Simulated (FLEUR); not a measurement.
# Energy mapping worked by hand: GdTe

Aim: get Heisenberg couplings of GdTe from the energies of collinear orders, with pencil and paper, and test them on an order left out of the fit.

Main program and level: FLEUR MaX-R8.1; PBE with U = 6.7 eV, J = 0.7 eV on Gd f; all-electron FLAPW, Dirac cores, scalar-relativistic bands.

## (1) The structure

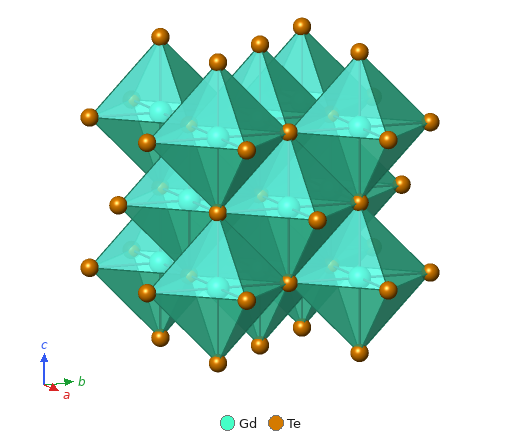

The starting structure, seen slightly off an axis (gadolinium teal, tellurium orange). This picture shows the conventional cell, with its axes. Some periodic images of atoms are drawn too.

The cell comes from a database of computed structures and need not be the stable phase.

## (2) The parallel order

All energies count from this run. The U counters the self-interaction that shrinks the moments of a localised shell.

The file n_mmp_mat seeds the f occupations with whole cubic orbitals by Hund's first rule, so that the U acts from the first pass. inpgen writes inp.xml from crystal.txt; cutoffs, mixing, functional, smearing and local orbitals are then set in the file. The k list default-1 (kpts.xml, not shown) is a Γ-centred 6×6×6 mesh; where the ranks do not divide the number of points, some are split in two of half the weight.

The input, inp.xml:

```
<?xml version="1.0" encoding="UTF-8" standalone="no"?>
<fleurInput fleurInputVersion="0.39">
   <comment>
      GdTe
   </comment>
   <calculationSetup>
      <cutoffs Kmax="3.6" Gmax="12.6" GmaxXC="12.6" numbands="0"/>
      <scfLoop itmax="130" minDistance="0.0001" maxIterBroyd="15" imix="Anderson" alpha="0.05" precondParam="0.7" spinf="2.0" sdNocoIR="T"/>
      <coreElectrons ctail="T" frcor="F" kcrel="0" coretail_lmax="0"/>
      <xcFunctional name="pbe" relativisticCorrections="F"/>
      <magnetism jspins="2"/>
      <soc l_soc="F" theta="0.0" phi="0.0" spav="F"/>
      <expertModes spex="0" secvar="F"/>
      <geometryOptimization l_f="F" forcealpha="1.0" forcemix="BFGS" epsdisp="0.00001" epsforce="0.00001"/>
      <ldaU l_linMix="F" mixParam="0.05" spinf="1.0"/>
   </calculationSetup>
   <cell>
      <bzIntegration valenceElectrons="34.0" mode="hist" fermiSmearingEnergy="0.00110248">
         <kPointListSelection listName="default-1"/>
         <xi:include xmlns:xi="http://www.w3.org/2001/XInclude" href="kpts.xml"> </xi:include>
      </bzIntegration>
      <xi:include xmlns:xi="http://www.w3.org/2001/XInclude" href="sym.xml"> </xi:include>
      <bulkLattice scale="1.0">
         <bravaisMatrix>
            <row-1>    0.0000000000000000     5.8825827481224611     5.8825827481224611</row-1>
            <row-2>    5.8825827481224611     0.0000000000000000     5.8825827481224611</row-2>
            <row-3>    5.8825827481224611     5.8825827481224611     0.0000000000000000</row-3>
         </bravaisMatrix>
      </bulkLattice>
   </cell>
   <atomSpecies>
      <species name="Gadolinium7.000" element="Gd" atomicNumber="64">
         <mtSphere radius="2.8" gridPoints="925" logIncrement="0.014"/>
         <atomicCutoffs lmax="10" lnonsphr="8"/>
         <electronConfig flipSpins="F">
            <coreConfig>(1s1/2) (2s1/2) (2p1/2) (2p3/2) (3s1/2) (3p1/2) (3p3/2) (4s1/2) (3d3/2) (3d5/2) (4p1/2) (4p3/2) (4d3/2) (4d5/2)</coreConfig>
            <valenceConfig>(5s1/2) (5p1/2) (5p3/2) (6s1/2) (4f5/2) (4f7/2) (5d3/2) (5d5/2)</valenceConfig>
            <stateOccupation state="(4f5/2)" spinUp="2.5" spinDown="0.5"/>
            <stateOccupation state="(4f7/2)" spinUp="4.0" spinDown="0.0"/>
            <stateOccupation state="(5d3/2)" spinUp="0.4" spinDown="0.0"/>
            <stateOccupation state="(5d5/2)" spinUp="0.6" spinDown="0.0"/>
         </electronConfig>
         <energyParameters s="6" p="6" d="5" f="4"/>
         <ldaU l="3" U="6.7" J="0.7" l_amf="F"/>
         <lo type="SCLO" l="0" n="5" eDeriv="0"/>
         <lo type="SCLO" l="1" n="5" eDeriv="0"/>
      </species>
      <species name="Tellurium (Te)" element="Te" atomicNumber="52">
         <mtSphere radius="2.8" gridPoints="925" logIncrement="0.014"/>
         <atomicCutoffs lmax="10" lnonsphr="8"/>
         <electronConfig flipSpins="F">
            <coreConfig>(1s1/2) (2s1/2) (2p1/2) (2p3/2) (3s1/2) (3p1/2) (3p3/2) (4s1/2) (3d3/2) (3d5/2) (4p1/2) (4p3/2)</coreConfig>
            <valenceConfig>(5s1/2) (4d3/2) (4d5/2) (5p1/2) (5p3/2)</valenceConfig>
            <stateOccupation state="(5p1/2)" spinUp="0.666667" spinDown="0.666667"/>
            <stateOccupation state="(5p3/2)" spinUp="1.333333" spinDown="1.333333"/>
         </electronConfig>
         <energyParameters s="5" p="5" d="5" f="4"/>
         <lo type="SCLO" l="2" n="4" eDeriv="0"/>
      </species>
   </atomSpecies>
   <atomGroups>
      <atomGroup species="Gadolinium7.000">
         <relPos label="                   1">.0000000000 .0000000000 .0000000000</relPos>
         <force calculate="T" relaxXYZ="TTT"/>
      </atomGroup>
      <atomGroup species="Tellurium (Te)">
         <relPos label="                   2">1.000/2.000 1.000/2.000 1.000/2.000</relPos>
         <force calculate="T" relaxXYZ="TTT"/>
      </atomGroup>
   </atomGroups>
   <output dos="F" band="F" slice="F">
      <bandDOS minEnergy="-.5*Htr" maxEnergy="0.5*Htr" sigma="0.015" storeEVData="T"/>
      <plotting iplot="0" polar="F">
         <plot TwoD="T" vec1="  1.0  0.0  0.0" vec2="  0.0  1.0  0.0" vec3="  0.0  0.0  1.0" zero="  0.0  0.0  0.0" file="plot"/>
      </plotting>
      <moessbauerParams electricFieldGradient="F" isomerShift="F" coreHyperfine="F" valenceHyperfine="F"/>
   </output>
</fleurInput>
```

The input, crystal.txt:

```
GdTe
&input film=F cartesian=F /
0.00000000000  3.11292873160  3.11292873160
3.11292873160  0.00000000000  3.11292873160
3.11292873160  3.11292873160  0.00000000000
1.8897261246
1.0 1.0 1.0

2
64 0.00000000000  0.00000000000  0.00000000000 : 7.000
52 0.50000000000  0.50000000000  0.50000000000

&kpt div1=6 div2=6 div3=6 gamma=T /
```

The run is started by

```console
$ OMP_NUM_THREADS=1 inpgen -f crystal.txt > inpgen.log  # inp.xml is then edited as shown
$ OMP_NUM_THREADS=1 mpirun -n 4 fleur_MPI > fleur.log
```

The log of the run:

```text
Welcome to FLEUR        (www.flapw.de)
      MaX-Release 8.1          (www.max-centre.eu)

 ========== k-point set info ==========
 Selected k-point list: default-1
 k-point list type: mesh
 6 x 6 x 6
 Number of k points: 16

 [... set-up left out ...]
 Iteration:     1   Distance:      20.41657554 me/bohr^3
 Iteration:     2   Distance:      19.47812108 me/bohr^3
 Iteration:     3   Distance:       2.11135594 me/bohr^3
 Iteration:     4   Distance:       0.49565211 me/bohr^3
 Iteration:     5   Distance:       0.37558523 me/bohr^3
[...]
[... left out ...]
            <freeEnergy value="-18077.5605847870"/>
            <extrapolationTo0K value="-18077.5605236237"/>
         </totalEnergy>
         [... left out ...]
         <ldaUDensityMatrixConvergence>
            <distance spin="1" distance="0.000000"/>
            <distance spin="2" distance="0.000000"/>
         </ldaUDensityMatrixConvergence>
         <densityConvergence units="me/bohr^3">
            <chargeDensity spin="1" distance="0.0000473689"/>
            <chargeDensity spin="2" distance="0.0000341853"/>
            <overallChargeDensity distance="0.0000343640"/>
            <spinDensity distance="0.0000751266"/>
         </densityConvergence>
      </iteration>
```

Elapsed: 11 s, on 4 MPI ranks of Intel Xeon 6975P-C (Granite Rapids), shared host; peak memory 0.28 GiB; 44 s of CPU time.

Spin moment in the muffin-tin sphere by atom:

```csv
atom,spin moment in the muffin-tin sphere (μB)
Gd1,7.18
Te2,-0.04
```

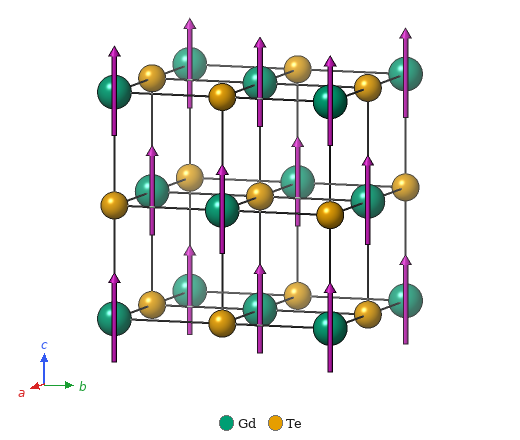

Spin moment in the muffin-tin sphere as arrows, the longest 7.18 μB. Up and down stand for the sign. Arrows give size and sign along the axis of quantisation, drawn up and down the page. Some periodic images of atoms are drawn too.

Read from the output:

```
free energy                                                       : -491915.4835 eV
program's band gap on this mesh (in a metal only a level spacing) : 0.02240 eV
magnetization                                                     : 7.294 μB
final state                                                       : ferromagnetic
```

After 14 cycles the largest moment stands at 7.18 μB.

## (3) The orders used for the fit

The other orders were run with the same settings, on meshes that hold the same points. Free energies are divided by the number of Gd atoms; q is in fractions of the reciprocal vectors of the first run's cell.

```csv
order,atoms,mesh,free energy (eV),eV per Gd,largest moment (μB)
F +,2,6×6×6,-491915.4835,-491915.4835,7.18
"AF q=(0,0,1/2) +-",4,6×6×3,-983831.0254,-491915.5127,7.24
```

## (4) Counting neighbours

With E = −Σ J e_i·e_j over ordered pairs of unit vectors, turning a neighbour from parallel to opposed costs 2J a Gd atom. So an order lies 2 Σ n J over the parallel one, n being the opposed neighbours in each shell.

```csv
shell,distance (Å),neighbours,"opposed in AF q=(0,0,1/2) +-","opposed in AF q=(0,1/2,1/2) +-"
J1,4.40,12,6,8
J2,6.23,6,6,0
```

Only J1 is kept.

## (5) Solving

```
2 × 6 × J1 = -29.3 meV    (AF q=(0,0,1/2) +-)
J1 = -2.44 meV
```

## (6) The test

The couplings now give the orders that were left out:

```
2 × 8 × (-2.44) = -39.0 meV    (AF q=(0,1/2,1/2) +-)
```

The runs themselves:

```csv
order,atoms,mesh,free energy (eV),eV per Gd,largest moment (μB),over the parallel order (meV),foretold (meV)
"AF q=(0,1/2,1/2) +-",4,6×3×6,-983830.9714,-491915.4857,7.15,-2.2,-39.0
```

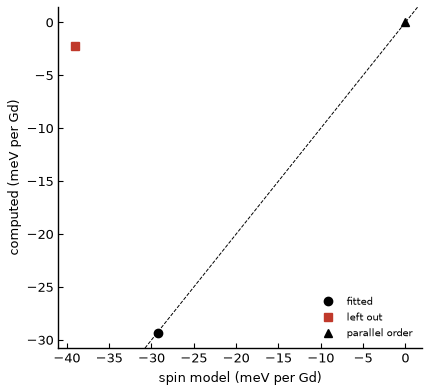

Computed energies of the orders against the model; the dashed line marks agreement.

## (7) One more shell

One try is to add the next shell, though changing moments can also cause the miss. Both differences then fix both couplings, and no order is left for a test.

```
2 × 6 × J1 + 2 × 6 × J2 = -29.3 meV    (AF q=(0,0,1/2) +-)
2 × 8 × J1 = -2.2 meV    (AF q=(0,1/2,1/2) +-)
J1 = -0.14 meV
J2 = -2.30 meV
```

## (8) Mean-field temperature

```
gain of AF q=(0,0,1/2) +- over disorder = (12 − 2 × 6) × (-0.14) + (6 − 2 × 6) × (-2.30) = 13.8 meV
T = 2 × 13.8 / (3 × 0.08617) = 107 K
```

## (9) Results

```json
{
  "effective coupling of the reversed pairs, counted on J1 (Gd–Gd at 4.40 Å)": "-2.44 meV",
  "largest miss on the orders left out": "37 meV",
  "J1 with two shells": "-0.14 meV",
  "J2 with two shells": "-2.3 meV",
  "mean-field ordering temperature": "107 K"
}
```

What this shows: The model misses the order left out by 37 meV, 126 % of the largest distance from the parallel order, so it fails: these couplings alone don't describe the crystal. With the next shell added the couplings are J1 = -0.14 and J2 = -2.30 meV, untested. The largest moments of the orders differ by 1.1 % of the greatest. One difference fixes one number: it sums all reversed shells and need not be the coupling of the nearest one, even in sign. Mean field overstates the temperature of the model, and classical spins understate it for small quantum spins, by up to the factor (S+1)/S. The f shell is half filled, so the spin-only picture is fair.

[Logs and program files are shortened in this print: banners, set-up blocks, solver, clock and traceback lines can be left out without a mark of their own.]

[Logs are printed without paths, hosts, clocks, repeated set-up lines and the standing remarks that a program may print on its own settings, such as how far it seeks lower states.]

[Hosts, paths, dates, database ids (printed as entryN), source tags and the programs' standing remarks are cut or masked in the printed files.]

[Where a cell is said to come from a database of computed structures, the database is the Materials Project.]
